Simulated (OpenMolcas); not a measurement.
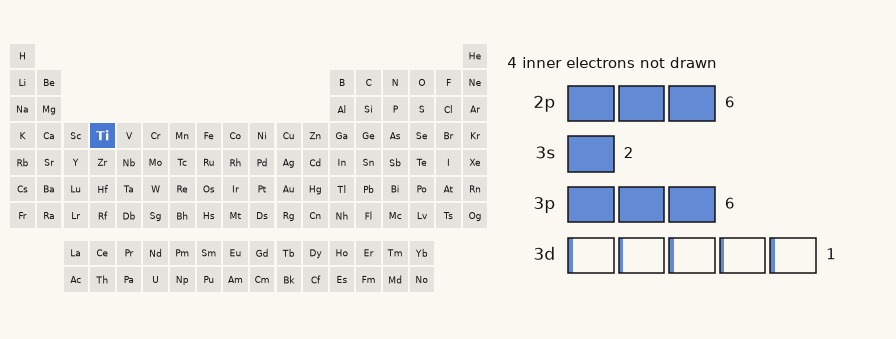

*Left, the place of titanium in the periodic table; right, the outer shells of the leading configuration of the lowest level: a box for each of the 2l + 1 orbitals, shaded by the share of the shell that is filled, with the electron count at the right.*

**Ti³⁺: multiconfigurational calculation**

System: Ti³⁺, among 6 point charges of −2.2 e at 2.07 Å, octahedron (Oh), whose field is part of the energies.
Method: state-averaged CASSCF, active space 1 electron in the shell 3d, basis ANO-RCC-VDZP, DKH2 scalar Hamiltonian, spin-orbit coupling by RASSI with atomic mean-field integrals (OpenMolcas).

### Input file
```
&GATEWAY
Coord
1

Ti 0.0 0.0 0.0
Basis=ANO-RCC-VDZP
Group=XYZ
NoMove
AngMom=0.0 0.0 0.0
AMFI
XField
3 Angstrom 0
2.070000 0.000000 0.000000 -2.200000
0.000000 2.070000 0.000000 -2.200000
0.000000 0.000000 2.070000 -2.200000
&SEWARD
&RASSCF
FileOrb=start.orb
Symmetry=1
Spin=2
nActEl=1 0 0
Inactive=3 6
Ras2=5 0
CIRoot=5 5 1
SDav=5
CIMx=300
Iter=120 100
PrWF=0.3
OrbListing=Nothing
MaxOrb=0
>>> COPY $Project.JobIph JOB001
&RASSI
NrOfJobIphs=1 5
1 2 3 4 5
IphNames
JOB001
EJob
SpinOrbit
DIPRint=1.0
SOCoupling=1000.0
Subsets=2
Property=9
'ANGMOM' 1 'ANGMOM' 2 'ANGMOM' 3 'MLTPL  1' 1 'MLTPL  1' 2 'MLTPL  1' 3
'AMFI' 1 'AMFI' 2 'AMFI' 3
SOProperty=3
'ANGMOM' 1 'ANGMOM' 2 'ANGMOM' 3
```

The file start.orb holds starting orbitals from an earlier step. A driver script formed the levels outside the program, from RASSI's spin-orbit matrix and the active-space energies, averaged over the components of each term or state.

Command:
```bash
OMP_NUM_THREADS=1 MOLCAS_MEM=1689 MOLCAS_PROJECT=a pymolcas a.inp > a.log  # once for each step of the input, in one work folder
```

### The program's output (extracts)
```
--- SEWARD ---
Basis set label: TI.ANO-RCC...5S4P2D1F.

      Electronic valence basis set:
      ------------------
      Associated Effective Charge  22.000000 au
      Associated Actual Charge     22.000000 au
      Nuclear Model: Point charge

      Shell  nPrim  nBasis  Cartesian Spherical Contaminant
         s      21       5        X
         p      15       4        X
         d      10       2                 X
         f       6       1                 X
                  Relativistic Douglas-Kroll-Hess integrals:
                    - DKH order of Hamiltonian: 2
                    - DKH order of Properties : 0
                  Atomic mean-field integrals
--- RASSCF ---
Wave function specifications:
      -----------------------------

      Number of closed shell electrons          18
      Number of electrons in active shells       1
      Max number of holes in RAS1 space          0
      Max nr of electrons in RAS3 space          0
      Number of inactive orbitals                9
      Number of active orbitals                  5
      Number of secondary orbitals              20
      Spin quantum number                      0.5
      State symmetry                             1
Orbital specifications:
      -----------------------

      Symmetry species                           1   2
                                                ag  au
      Frozen orbitals                            0   0
      Inactive orbitals                          3   6
      Active orbitals                            5   0
      RAS1 orbitals                              0   0
      RAS2 orbitals                              5   0
      RAS3 orbitals                              0   0
      Secondary orbitals                         7  13
      Deleted orbitals                           0   0
      Number of basis functions                 15  19
      Number of CSFs                             5
      Number of root(s) required                 5
      Iter CI   SX   CI       RASSCF       Energy    max ROT     max BLB   max BLB  Level Ln srch  Step   QN
          iter iter root      energy       change     param      element    value   shift minimum  type update
 Nr of preliminary CI iterations:   1
        1   1    5    0  -861.13092370    0.00E+00  -2.00E-01*   4  10 2 -2.34E-01*  0.45   0.00    SX    NO
        2   1    5    0  -861.20408599   -7.32E-02*  3.63E-02    6  12 2  4.24E-02*  0.55   0.00    SX    NO
        3   1    5    0  -861.20625494   -2.17E-03* -1.20E-02    6  12 2  8.72E-03*  0.55   0.00    SX    NO
        4   1    4    0  -861.20646659   -2.12E-04* -3.50E-03    6  12 2  3.11E-03*  0.56   0.00    SX    NO
        5   1    4    0  -861.20649034   -2.38E-05*  1.81E-03    5  11 2  1.01E-03*  0.56   1.52    LS   YES
        6   1    4    0  -861.20649350   -3.16E-06* -2.84E-04    5   8 2 -2.04E-04*  0.56   1.01    QN   YES
        7   1    4    0  -861.20649362   -1.19E-07* -1.25E-04    4   7 2 -7.23E-05   0.56   1.44    LS   YES
        8   1    3    0  -861.20649364   -1.24E-08* -1.02E-05    1  10 2 -1.88E-05   0.56   1.00    QN   YES
        9   1    3    0  -861.20649364   -2.52E-10   2.20E-06    6   9 2 -2.91E-06   0.56   1.16    QN   YES
      Convergence after  9 iterations
       10   1    3    0  -861.20649364   -1.47E-11   2.20E-06    1  10 2  5.22E-07   0.56   1.16    QN   YES
      Natural orbitals and occupation numbers for root  1
      sym 1:   1.000000  -0.000000   0.000000   0.000000  -0.000000
      Natural orbitals and occupation numbers for root  2
      sym 1:   0.000000   1.000000   0.000000   0.000000   0.000000
      Natural orbitals and occupation numbers for root  3
      sym 1:   0.000000  -0.000000   0.000000   0.000000   1.000000
::    RASSCF root number  1 Total energy:   -861.21947885
::    RASSCF root number  2 Total energy:   -861.21947885
::    RASSCF root number  3 Total energy:   -861.21947885
::    RASSCF root number  4 Total energy:   -861.18701582
::    RASSCF root number  5 Total energy:   -861.18701582
--- RASSI ---
SPIN-FREE ENERGIES:
  (Shifted by EMIN (a.u.) =       -861.2194788487)

 SF State       Relative EMIN(au)   Rel lowest level(eV)    D:o, cm**(-1)      L_eff

     1             0.0000000000        0.0000000000              0.0000         2.0
     2             0.0000000000        0.0000000000              0.0000         2.0
     3             0.0000000000        0.0000000000              0.0000         2.0
     4             0.0324630316        0.8833640928           7124.8119         2.0
     5             0.0324630316        0.8833640928           7124.8119         2.0
     Dipole printing threshold changed to   1.00000000E+00
Eigenvalues of complex Hamiltonian:
   -----------------------------------
  (Shifted by EMIN (a.u.) =       -861.2194788487)

 SO State       Relative EMIN(au)   Rel lowest level(eV)    D:o, cm**(-1)     J-value

     1            -0.0003475992        0.0000000000              0.0000         1.7
     2            -0.0003475992        0.0000000000              0.0000         1.7
     3            -0.0003475992        0.0000000000              0.0000         1.3
     4            -0.0003475992        0.0000000000              0.0000         1.2
     5             0.0006521327        0.0272040919            219.4158         2.0
     6             0.0006521327        0.0272040919            219.4158         2.0
     7             0.0324845645        0.8934086887           7205.8270         2.1
     8             0.0324845645        0.8934086887           7205.8270         2.1
     9             0.0324845645        0.8934086887           7205.8270         1.2
    10             0.0324845645        0.8934086887           7205.8270         1.2
Weights of the five most important spin-orbit-free states for each spin-orbit state.

 SO State  Total energy (au)           Spin-free states, spin, and weights
 -------------------------------------------------------------------------------------------------------
    1        -0.000348       3 0.5  0.6662    2 0.5  0.1666    1 0.5  0.1665    5 0.5  0.0005    4 0.5  0.0002
    2        -0.000348       3 0.5  0.6596    2 0.5  0.1964    1 0.5  0.1434    5 0.5  0.0005    4 0.5  0.0001
    3        -0.000348       1 0.5  0.4999    2 0.5  0.4995    4 0.5  0.0005    5 0.5  0.0002    3 0.5  0.0000
    4        -0.000348       1 0.5  0.5228    2 0.5  0.4699    3 0.5  0.0066    4 0.5  0.0005    5 0.5  0.0001
    5         0.000652       2 0.5  0.3333    3 0.5  0.3333    1 0.5  0.3333    4 0.5  0.0000    5 0.5  0.0000
    6         0.000652       2 0.5  0.3333    1 0.5  0.3333    3 0.5  0.3333    5 0.5  0.0000    4 0.5  0.0000
    7         0.032485       5 0.5  0.9993    2 0.5  0.0003    3 0.5  0.0003    1 0.5  0.0000    4 0.5  0.0000
    8         0.032485       5 0.5  0.9993    2 0.5  0.0003    3 0.5  0.0003    1 0.5  0.0000    4 0.5  0.0000
    9         0.032485       4 0.5  0.9993    1 0.5  0.0004    3 0.5  0.0001    2 0.5  0.0001    5 0.5  0.0000
   10         0.032485       4 0.5  0.9993    1 0.5  0.0004    3 0.5  0.0001    2 0.5  0.0001    5 0.5  0.0000
 -------------------------------------------------------------------------------------------------------
```

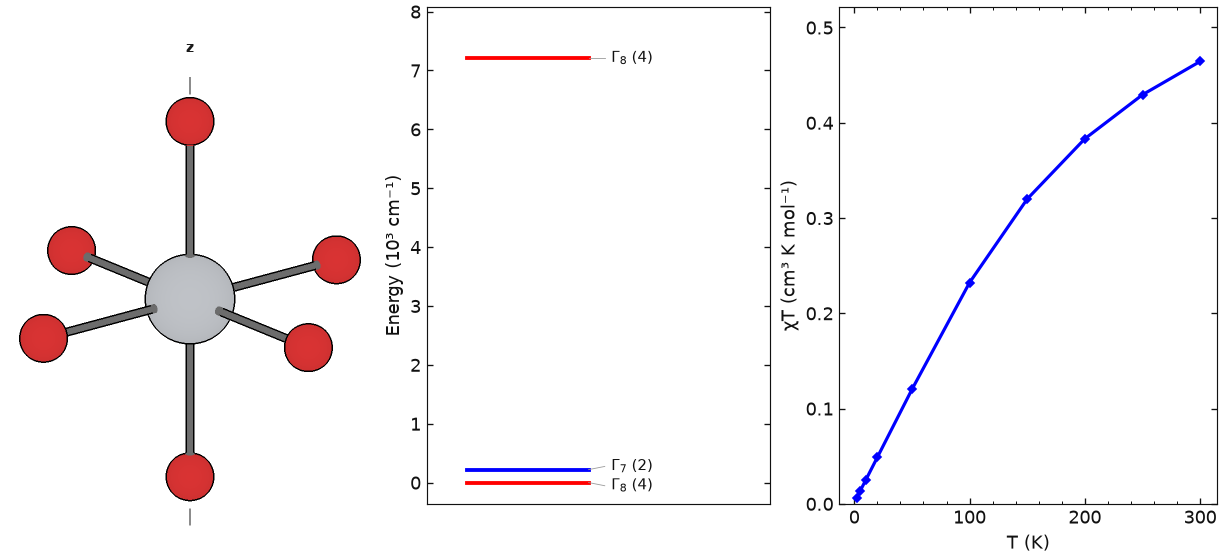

*Ti³⁺ (3d) among 6 point charges of −2.2 e at 2.07 Å, arranged as: octahedron (Oh), with its levels and susceptibility. Labels give the representation in O, Td, D4 or D3 as the site allows (double group for half-integer spin) where it could be assigned and, in brackets, the degeneracy; spin-free states, where drawn, share the zero of the spin-orbit levels. Powder susceptibility by Van Vleck's formula.*

The ground level is Γ₈, 4-fold degenerate, 100 % from states of spin multiplicity 2. The next level lies at 219 cm⁻¹ (Γ₇). χT is 0.00602 cm³ K mol⁻¹ at 2 K and 0.464 at 300 K, an effective moment of 1.93 μB.

### Results in brief

- outcome: converged
- energy of the lowest spin-free term: −861.21948 hartree
- energy of the lowest spin-orbit level: −861.21983 hartree
- largest spread among components of a term: 0.0 cm⁻¹
- hardware: 1 CPU thread, shared host
- wall time: 1.7 s

### Remarks

Caveats: point charges lack covalency, field too small at true ligand charges.
